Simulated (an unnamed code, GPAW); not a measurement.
# Energy-loss spectra of GaO (model structure) at finite momentum

What would EELS show for GaO (model structure) at finite q? The cell was made here by substitution or stacking, whether or not such a phase is known. It was built so: All S replaced by O in the R-3m structure of GaS. The cell is first relaxed with the unnamed code.

Main program and level: GPAW 26.7.0; DFT, LDA, plane-wave PAW (GPAW data sets), scalar-relativistic, RPA, finite momentum transfer.

**1. Set-up**

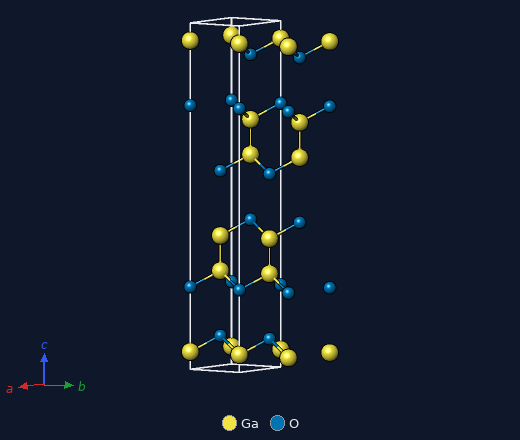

The starting structure, seen from a free direction (gallium yellow, oxygen blue). 1×2×1 cells are drawn. This picture shows the conventional cell, with its axes. Bonds to atoms that aren't drawn are left out. Some periodic images of atoms are drawn too.

**2. Relaxation**

The structure was built or cut out here, so it is relaxed before any spectrum is computed.

This step: DFT, LDA, plane-wave PAW, default files, scalar-relativistic, relaxation (unnamed code).

input.yaml

```yaml
crystal:
  lattice:
    - [1.52321626, 0.87942932, 6.75395473]
    - [-1.52321626, 0.87942932, 6.75395473]
    - [0.0, -1.75885864, 6.75395473]
  atoms:
    - { symbol: Ga, position: [0.05082419, 0.05082419, 0.05082419] }
    - { symbol: Ga, position: [0.94917581, 0.94917581, 0.94917581] }
    - { symbol: O, position: [0.76194813, 0.76194813, 0.76194813] }
    - { symbol: O, position: [0.23805187, 0.23805187, 0.23805187] }
kpoints:
  mp_grid: { grid: [9, 9, 9] }
scf:
  occupations: { method: fermi_dirac, width: 0.05 }
hamiltonian:
  xc: lda
output:
  forces: true
  stress: true
relax:
  f_tol: 0.02
  max_steps: 50
  cell: {}
```

The run is started by

```
> dft run input.yaml --threads 1 --pin off --max-ram 4096MiB --backend cpu --events-out ev --progress --plain --runs-dir out
```

Numbers of over 12 decimals in the logs are rounded to 6 here.

The log of the run:

```text
[...]
cell:  # Å, volume = 49.2228 Å³
    - [1.530176, 0.883448, 6.068661]
    - [-1.530176, 0.883448, 6.068661]
    - [0, -1.766895, 6.068661]
  atoms:
    - { symbol: Ga, position: [0.067316, 0.067316, 0.067316] }
    - { symbol: Ga, position: [0.932684, 0.932684, 0.932684] }
    - { symbol: O, position: [0.771933, 0.771933, 0.771933] }
    - { symbol: O, position: [0.228067, 0.228067, 0.228067] }
[key lines of the parts left out:]
SCF converged after 5 iterations
Free energy (F): -8525.399833 eV
Fermi energy:    8.862343 eV
P = ⅓ Tr σ = 0.0021 GPa (0.021 kbar)
```

It took 60 s on 1 thread of Arm Neoverse V2, shared host; peak memory 0.37 GiB.

The steps of the relaxation:

```csv
step,energy less that of the first step (eV),largest force component (eV/Å),pressure (GPa),volume (Å³)
1,0.0000,7.2444,-0.03,54.28
2,-1.0708,1.9118,-5.66,53.90
3,-1.2339,0.7233,-1.01,51.68
4,-1.2694,0.1784,1.25,50.00
5,-1.2762,0.0284,0.78,49.80
6,-1.2787,0.0118,0.09,49.69
7,-1.2789,0.0124,0.07,49.66
8,-1.2788,0.0003,0.00,49.67
9*,-1.2685,0.0018,-0.38,49.67
10,-1.2716,0.0085,0.06,49.21
11,-1.2713,0.0013,0.01,49.27
12*,-1.2696,0.0011,-0.05,49.27
13,-1.2699,0.0012,0.01,49.22
14*,-1.2696,0.0011,0.00,49.22
```

Relaxation steps marked * repeat the geometry before them on a plane-wave basis chosen anew for their cell, so energy and pressure can jump there.

The run keeps the 12 symmetry operations that it works with, so distortions that break them were not tested.

| conventional cell, symmetrised | before | after | change |
| --- | --- | --- | --- |
| a (Å) | 3.046 | 3.060 | +0.5 % |
| b (Å) | 3.046 | 3.060 | +0.5 % |
| c (Å) | 20.262 | 18.206 | -10.1 % |
| volume (Å³/atom) | 13.57 | 12.31 | -9.3 % |

The atoms that moved most (Å, as changes of fractional coordinates times the final cell):

```csv
atom,dx,dy,dz,length
Ga1,0.000,0.000,0.300,0.300
Ga2,0.000,0.000,-0.300,0.300
O4,0.000,0.000,-0.182,0.182
O3,0.000,0.000,0.182,0.182
```

The relaxed structure:

```cif
data_structure
_symmetry_space_group_name_H-M 'P 1'
_symmetry_Int_Tables_number 1
_cell_length_a 6.3206
_cell_length_b 6.3206
_cell_length_c 6.3206
_cell_angle_alpha 28.020
_cell_angle_beta 28.020
_cell_angle_gamma 28.020
_cell_volume 49.22
loop_
_atom_site_label
_atom_site_type_symbol
_atom_site_fract_x
_atom_site_fract_y
_atom_site_fract_z
_atom_site_occupancy
Ga1 Ga 0.06732 0.06732 0.06732 1
Ga2 Ga 0.93268 0.93268 0.93268 1
O3 O 0.77193 0.77193 0.77193 1
O4 O 0.22807 0.22807 0.22807 1
```

The relaxation ends with a largest force component of 0.0011 eV/Å and a pressure of 0.00 GPa.

**3. Ground state**

The self-consistent density comes first; it also tells whether there is a gap, which decides the occupations and the need for a Drude term.

This step: DFT, LDA, plane-wave PAW (GPAW data sets), scalar-relativistic, ground state (GPAW 26.7.0).

gs.py

```python
from ase import Atoms
from ase.dft.bandgap import bandgap
from gpaw import GPAW, PW, FermiDirac

atoms = Atoms(['Ga', 'Ga', 'O', 'O'],
              cell=[[1.53017598, 0.88344751, 6.06866107],
                    [-1.53017598, 0.88344751, 6.06866107],
                    [0.00000000, -1.76689503, 6.06866107]],
              scaled_positions=[[0.06731633, 0.06731633, 0.06731633],
                                [0.93268367, 0.93268367, 0.93268367],
                                [0.77193253, 0.77193253, 0.77193253],
                                [0.22806747, 0.22806747, 0.22806747]],
              pbc=[True, True, True])
atoms.calc = GPAW(mode=PW(400), xc='LDA', kpts={'size': (8, 8, 8), 'gamma': True},
                  occupations=FermiDirac(0.05), maxiter=150, txt='gs.txt')
print('energy (eV)', atoms.get_potential_energy())
print('Fermi level (eV)', atoms.calc.get_fermi_level())
print('valence electrons', atoms.calc.get_number_of_electrons())
print('gap (eV)', bandgap(atoms.calc, output=None)[0])
print('direct gap (eV)', bandgap(atoms.calc, direct=True, output=None)[0])
atoms.calc.write('gs.gpw')
```

The run is started by

```
> OMP_NUM_THREADS=1 python gs.py
```

The log of the run:

```text
__  _  _
 | _ |_)|_||  |
 |__||  | ||/\| - 26.7.0

Versions:
  Python: 3.12.14
  ASE:    3.29.0
  Numpy:  2.5.5
  Scipy:  1.18.1
  Libxc:  7.0.0

Input parameters:
  mode=PW(ecut=400.0),
  kpts=MonkhorstPack(size=(8, 8, 8), gamma=True),
  maxiter=150,
  occupations=Occupations(name='fermi-dirac', width=0.05, fixmagmom=False),
  xc=XC(name='LDA')

Diagonalizing LCAO Hamiltonian
Converting LCAO to pw mode

       Ga

[...]
|          1 |       -13.780 |     2.000 |
|          2 |        -2.300 |     2.000 |
[...]
|         13 |        15.185 |     0.000 |
|         14 |        17.325 |     0.000 |

Gap: 0.705 eV
Transition (v -> c):
  (s=0, k=149, n=8, [0.50, 0.50, 0.50]) -> (s=0, k=149, n=9, [0.50, 0.50, 0.50])
No difference between direct/indirect transitions

--- standard output ---
energy (eV) -21.075651
Fermi level (eV) 5.678142
valence electrons 18.0
gap (eV) 0.705185
direct gap (eV) 0.705185
[key lines of the parts left out:]
Converged in 9 steps
Free energy:     -21.075653
dipole moment: (-0.000000, 0.000000, -0.000265)  # |e|*Ang
```

Numbers from this step:

- energy: -21.08 eV
- Fermi energy: 5.678 eV
- gap on the k-mesh: 0.7052 eV
- direct gap on the mesh: 0.7052 eV
- electrons: 18

There is a gap, 0.71 eV on this mesh (points off the mesh can give less).

**4. Bands for the response**

The response needs many more empty bands than the density does.

This step: DFT, LDA, plane-wave PAW (GPAW data sets), scalar-relativistic, bands at fixed density (GPAW 26.7.0).

nscf.py

```python
from ase.dft.bandgap import bandgap
from gpaw import GPAW, FermiDirac

calc = GPAW('gs.gpw').fixed_density(kpts={'size': (10, 10, 10), 'gamma': True}, nbands=41, convergence={'bands': 35},
                                    occupations=FermiDirac(0.001), txt='nscf.txt')
print('gap (eV)', bandgap(calc, output=None)[0])
print('direct gap (eV)', bandgap(calc, direct=True, output=None)[0])
print('top band over the Fermi level (eV)', min(calc.get_eigenvalues(kpt=k)[34] for k in range(len(calc.get_ibz_k_points()))) - calc.get_fermi_level())
calc.write('full.gpw', mode='all')
```

The run is started by

```
> OMP_NUM_THREADS=1 python nscf.py
```

The log of the run:

```text
Diagonalizing LCAO Hamiltonian
Converting LCAO to pw mode
convergence criteria:
- Maximum integral of absolute [eigenst]ate change: 4e-08 eV^2 / valence electron
maximum number of iterations: 150

SCF iterations
|iter     |      energy | eigst |  dens |
|iter:   1||             | +3.24 |       |
|iter:   2||             | +1.69 |       |
|iter:   3||             | +0.55 |       |
[...]
|iter:   9||             | -6.25 |       |
|iter:  10||             | -7.15 |       |
|iter:  11||             | -7.71c|       |
SCF steps: 11
  __  _  _
 | _ |_)|_||  |
 |__||  | ||/\| - 26.7.0

Versions:
  Python: 3.12.14
  ASE:    3.29.0
  Numpy:  2.5.5
  Scipy:  1.18.1
  Libxc:  7.0.0

Input parameters:
  mode=PW(ecut=400.0),
  convergence={'bands': 35},
  gpts=array([30, 30, 30]),
  kpts=MonkhorstPack(size=(10, 10, 10), gamma=True),
  maxiter=150,
  nbands=41,
  occupations=Occupations(name='fermi-dirac', width=0.001, fixmagmom=False),
  parallel={},
  xc=XC(name='LDA')

--- standard output ---
gap (eV) 0.705185
direct gap (eV) 0.705185
top band over the Fermi level (eV) 27.558533
```

**5. Loss at finite momentum**

The inverse dielectric function at finite momentum is what electrons and inelastic X-rays measure.

This step: DFT, LDA, plane-wave PAW (GPAW data sets), scalar-relativistic, RPA, finite momentum transfer (GPAW 26.7.0).

eels.py

```python
import numpy as np
from gpaw.response.df import DielectricFunction

df = DielectricFunction('full.gpw', frequencies={'type': 'nonlinear', 'domega0': 0.03, 'omega2': 8},
                        ecut=50,
                        eta=0.2,
                        nbands=35,
                        txt='df.txt')
for i, q_c in enumerate([[0.0000000000, 0.1000000000, 0.0000000000], [0.0000000000, 0.2000000000, 0.0000000000], [0.0000000000, 0.4000000000, 0.0000000000], [0.0000000000, 0.5000000000, 0.0000000000]]):
    df.get_eels_spectrum(xc='RPA', q_c=np.array(q_c), filename=f'eels_{i}.csv')
```

The run is started by

```
> OMP_NUM_THREADS=1 python eels.py
```

The log of the run:

```text
Using integrator: PointIntegrator
NonLinearFrequencyDescriptor(from 0.000 to 50.231 eV, 466 points)
Nonperiodic BCs:  [False False False]
Using integrator: PointIntegrator
NonLinearFrequencyDescriptor(from 0.000 to 50.231 eV, 466 points)
Nonperiodic BCs:  [False False False]

Calculating chi0 body with:
    Ground state adapter containing:
    Number of spins: 1
    Number of kpoints: 1000
    Number of irreducible kpoints: 282
    Number of completely occupied states: 9
    Number of partially occupied states: 9

    Linear response parametrization:
    q_c: [0.0, 0.1, 0.0]
    Number of frequency points: 466
    Planewave cutoff: 50.0
    Number of bands: 35
    Number of planewaves: 40
    Broadening (eta): 0.2

Integrating chi0 body.

Symmetries of q_c:
    Direct symmetries (Uq -> q): 1
    Indirect symmetries (TUq -> q): 0
In total 1 allowed symmetries.

  ( 1  0  0)
  ( 0  1  0)
  ( 0  0  1)

1000 groups of equivalent kpoints. 0.0% reduction.

Integral kind: spectral function
```

Numbers from this step:

```
centre of weight of the strongest loss peak in the window : 21.66 eV
```

The loss function −Im 1/ε(q,E) has structure finer than the step of the table below, so its rows give means over 2.5 eV, whole bins alone (the curve runs from 0 to 27.5 eV). Peaks (eV: height): q = 0.24 Å⁻¹ 22.02: 2.05; q = 0.48 Å⁻¹ 22.16: 1.93; q = 0.96 Å⁻¹ 18.50: 1.03, 22.16: 1.24; q = 1.20 Å⁻¹ 18.62: 0.871, 22.16: 0.940, 24.50: 0.937.

The momentum lies along (-0.86, 0.49, 0.14); shown as far as the bands summed reach, 27 eV; sum at mesh points, not converged in k. The loss function −Im 1/ε(q,E) by energy loss; means over each step:

```
energy loss (eV)  q = 0.24 Å⁻¹  q = 0.48 Å⁻¹  q = 0.96 Å⁻¹  q = 1.20 Å⁻¹
             2.5        0.0227        0.0229        0.0158        0.0120
             5.0         0.121         0.107        0.0762        0.0613
             7.5         0.178         0.158        0.0957        0.0753
            10.0         0.241         0.235         0.189         0.162
            12.5         0.433         0.400         0.312         0.281
            15.0         0.560         0.552         0.516         0.459
            17.5         0.994         0.952         0.794         0.686
            20.0          1.57          1.37         0.941         0.751
            22.5          1.86          1.76          1.15         0.872
            25.0          1.16          1.12          1.04         0.874
```

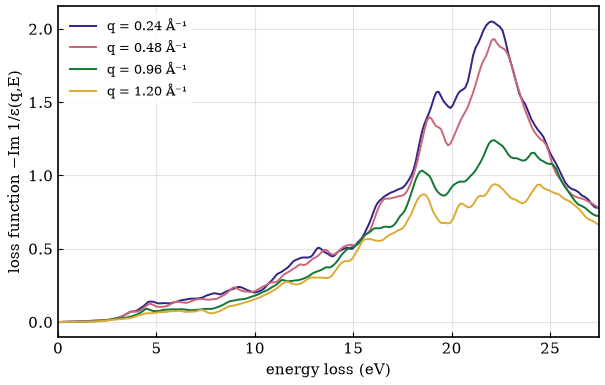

Loss function −Im 1/ε(q,E) against energy loss.

**6. Outcome**

| Property | Result |
| --- | --- |
| centre of weight of the strongest loss peak in the window (loss at finite momentum, q = 0.24 per Å) | 21.7 eV |

What this shows: At q = 0.24 Å⁻¹ the loss function has distinct maxima near 19.3 eV and 22.0 eV. Heights and fine structure depend on the k-mesh and the broadening typed. The window ends at 27 eV, and stronger loss can lie above it. Excitons are missing, and the LDA gap shifts the onset of loss.

[Machine, clock and banner lines and Python warnings are left out of the logs.]

[Logs are printed without paths, hosts, clocks, repeated set-up lines and the standing remarks that a program may print on its own settings, such as how far it seeks lower states.]

[Hosts, paths, dates, database ids (printed as entryN), source tags and the programs' standing remarks are cut or masked in the printed files.]
